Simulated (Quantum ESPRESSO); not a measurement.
# Which phonons couple to the electrons of Li

Li, cubic, space group Im3̄m (No. 229); a = 3.363 Å. Computed with LDA in Quantum ESPRESSO: phonons by linear response on 6 × 6 × 6 wavevectors and couplings interpolated to a 40 × 40 × 40 mesh.

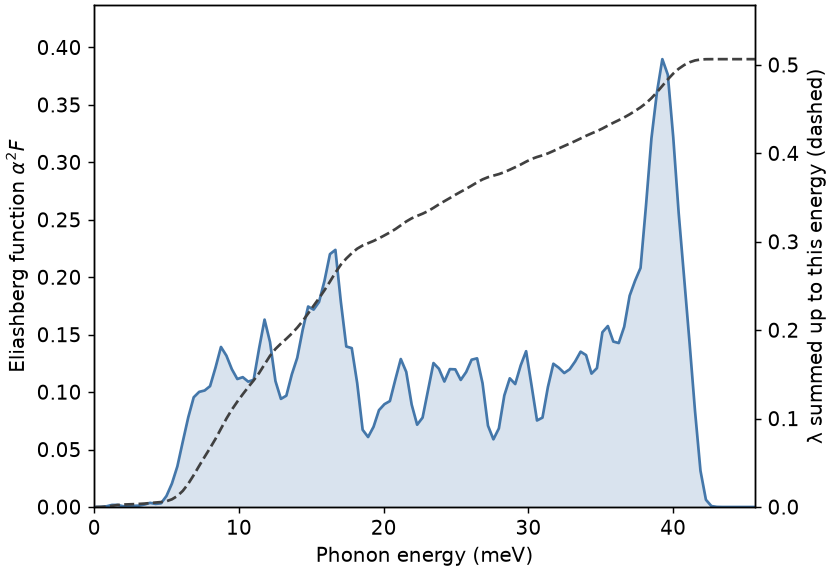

α²F counts the phonons at each energy, weighted by how strongly they scatter electrons at the Fermi level; λ is twice the integral of α²F(ω)/ω. The dashed line ends at λ = 0.50. Phonons under 16.2 meV supply half of it. The logarithmic mean of the phonon energies, weighted by the coupling, is 16.7 meV.

Wall times in the study that this comes from, which may hold more runs than are used here (LDA, Li, 1 atom, cutoff 1006.8 eV), all on 16 MPI ranks of Arm Neoverse V2, shared host:

| program | run | k-mesh | q-mesh | fine q-mesh | dense mesh | wall time |
| --- | --- | --- | --- | --- | --- | --- |
| Quantum ESPRESSO's pw.x | SCF | 18×18×18 | – | – | – | 1.6 s |
| Quantum ESPRESSO's ph.x | phonons by linear response | 18×18×18 | 6×6×6 | – | – | 6.4 min |
| Quantum ESPRESSO's epw.x | Eliashberg function and coupling | 12×12×12 | 6×6×6 | 20×20×20 | 40×40×40 | 6.2 min |

Each time is that of one step. Some steps read the files of earlier runs, which need not all be listed here.

[This study's Quantum ESPRESSO runs used version 7.5.]
